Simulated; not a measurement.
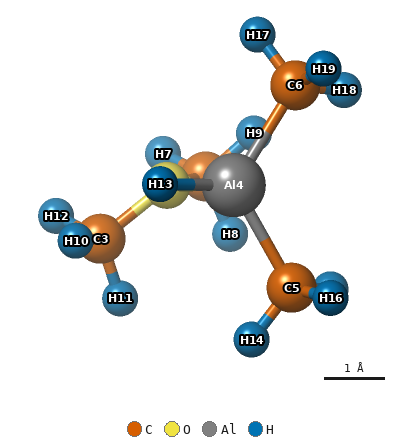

Figure 1. The input geometry (ball-and-stick view, seen at a tilt; atoms are numbered from 1 in the order of the input). Sticks mark near contacts.

# Single-point calculation, with input and output: C4H13AlO (charge +4)

C4H13AlO, charge +4, computed with RKS BLYP/def2-TZVPD.

Some settings of this run were made unusual or wrong on purpose. The geometry comes from this level: PBE0-D4/def2-TZVP. Figures and captions count atoms from 1; the log counts them from 0 in places.

Input file:
```yaml
crystal:
  periodic: [false, false, false]
  atoms:
    - {symbol: C, position_ang: [0.326342, -1.575744, 0.843181]}
    - {symbol: O, position_ang: [0.922332, -0.423481, 0.260484]}
    - {symbol: C, position_ang: [1.953163, -0.736091, -0.669702]}
    - {symbol: Al, position_ang: [-0.241127, 1.158374, -0.145764]}
    - {symbol: C, position_ang: [-1.340469, 0.446190, -1.625182]}
    - {symbol: C, position_ang: [-1.118693, 1.441636, 1.598149]}
    - {symbol: H, position_ang: [1.092349, -2.156697, 1.362375]}
    - {symbol: H, position_ang: [-0.149734, -2.188736, 0.072460]}
    - {symbol: H, position_ang: [-0.419498, -1.226620, 1.554112]}
    - {symbol: H, position_ang: [2.334144, 0.211483, -1.045583]}
    - {symbol: H, position_ang: [1.552423, -1.333234, -1.493889]}
    - {symbol: H, position_ang: [2.746022, -1.287610, -0.158685]}
    - {symbol: H, position_ang: [0.955325, 2.151320, -0.556271]}
    - {symbol: H, position_ang: [-0.745634, 0.128217, -2.488660]}
    - {symbol: H, position_ang: [-1.963542, -0.403775, -1.323647]}
    - {symbol: H, position_ang: [-2.029334, 1.214393, -1.994793]}
    - {symbol: H, position_ang: [-0.410469, 1.429078, 2.433781]}
    - {symbol: H, position_ang: [-1.910843, 0.717937, 1.819419]}
    - {symbol: H, position_ang: [-1.594458, 2.429060, 1.614617]}
basis:
  gaussian: {orbitals: def2-TZVPD}
total_charge: 4
hamiltonian: {xc: {name: BLYP}}
output: {forces: true}
```

Hardware: 4 threads of Arm Neoverse V2, 23 GiB of memory available, shared host.

Command:
```bash
dft run in.yaml --threads 4 --pin off --events-out ev --progress --plain --max-ram 11315MiB
```

Log:
```
Functional definition: BLYP
  name "BLYP"
  cite "Becke, Phys. Rev. A 38, 3098 (1988) doi:10.1103/PhysRevA.38.3098"
  cite "Lee, Yang & Parr, Phys. Rev. B 37, 785 (1988) doi:10.1103/PhysRevB.37.785"
  parameter beta = 0.0042
  parameter a = 0.04918
  parameter b = 0.132
  parameter c = 0.2533
  parameter d = 0.349
  exchange = b88_x(beta = beta)
  correlation = lyp_c(a = a, b = b, c = c, d = d)
1807 factors; their error is unknown
mean field evaluation 1: about -12859.9209 eV, gradient 1.8e2 eV
mean field evaluation 2: about -12245.5554 eV, gradient 3.8e2 eV
mean field evaluation 4: about -12856.6993 eV, gradient 1.4e2 eV
mean field evaluation 8: about -12929.9017 eV, gradient 3.3e1 eV
mean field evaluation 16: about -12935.3849 eV, gradient 1.5e-2 eV
mean field evaluation 32: about -12919.5404 eV, gradient 4.7e1 eV
mean field evaluation 64: about -12931.4029 eV, gradient 9.5e0 eV
mean field -12935.38494799 eV, -475.3666289199 hartree, gradient 3.2e-5 eV, S^2 0.000000; 6 other end points of the search recorded, 0 dependent functions left out
the calculation of the forces begins
reference -12935.38534802 eV, -475.3666436207 hartree; 27, 27 occupied and 321, 321 virtual orbitals, 1807 factors
Total energy: -12935.38534802 eV, -475.3666436207 hartree
Atom 0 at     0.326342    -1.575744     0.843181 Å, force    -0.417978     0.665693     1.847986 eV/Å
Atom 1 at     0.922332    -0.423481     0.260484 Å, force    -1.060326    -0.741500    -1.275563 eV/Å
Atom 2 at     1.953163    -0.736091    -0.669702 Å, force     0.060746     1.557389    -0.566081 eV/Å
Atom 3 at    -0.241127     1.158374    -0.145764 Å, force     0.878783    -0.014039    -0.781754 eV/Å
Atom 4 at    -1.340469     0.446190    -1.625182 Å, force    -2.701224    -1.343036    -2.366382 eV/Å
Atom 5 at    -1.118693     1.441636     1.598149 Å, force    -2.901183     1.346632     5.356485 eV/Å
Atom 6 at     1.092349    -2.156697     1.362375 Å, force     0.730546    -0.997121     0.324066 eV/Å
Atom 7 at    -0.149734    -2.188736     0.072460 Å, force    -0.277691    -1.134919    -0.744207 eV/Å
Atom 8 at    -0.419498    -1.226620     1.554112 Å, force    -0.520837    -0.089402     0.400573 eV/Å
Atom 9 at     2.334144     0.211483    -1.045583 Å, force     0.845985     0.745105    -0.252198 eV/Å
Atom 10 at     1.552423    -1.333234    -1.493889 Å, force    -0.057030    -1.137668    -0.561789 eV/Å
Atom 11 at     2.746022    -1.287610    -0.158685 Å, force     1.391916    -0.817402     0.416591 eV/Å
Atom 12 at     0.955325     2.151320    -0.556271 Å, force     1.302884     1.532722    -0.118612 eV/Å
Atom 13 at    -0.745634     0.128217    -2.488660 Å, force     1.726634    -0.240524    -0.367694 eV/Å
Atom 14 at    -1.963542    -0.403775    -1.323647 Å, force    -0.149512    -0.812288     0.949682 eV/Å
Atom 15 at    -2.029334     1.214393    -1.994793 Å, force    -0.236776     1.716695     0.597329 eV/Å
Atom 16 at    -0.410469     1.429078     2.433781 Å, force     1.937994    -0.291013    -0.173527 eV/Å
Atom 17 at    -1.910843     0.717937     1.819419 Å, force    -0.514215    -1.341146    -1.146225 eV/Å
Atom 18 at    -1.594458     2.429060     1.614617 Å, force    -0.038716     1.395823    -1.538680 eV/Å
Dipole moment:    -0.294678     0.267989    -0.088128 e Å
```

Outcome:

| quantity | value |
| --- | --- |
| outcome | converged |
| total energy | −12935.3853 eV |
| SCF solution under orbital rotations | stable |
| largest force (length of the vector) | 6.239 eV/Å |
| wall time | 25 s (CPU time 91 s) |
| peak memory | 0.8 GiB |

What went wrong:

The input was spoiled on purpose: charge. The run converged all the same; its numbers are those of the faulty input and shouldn't be used.
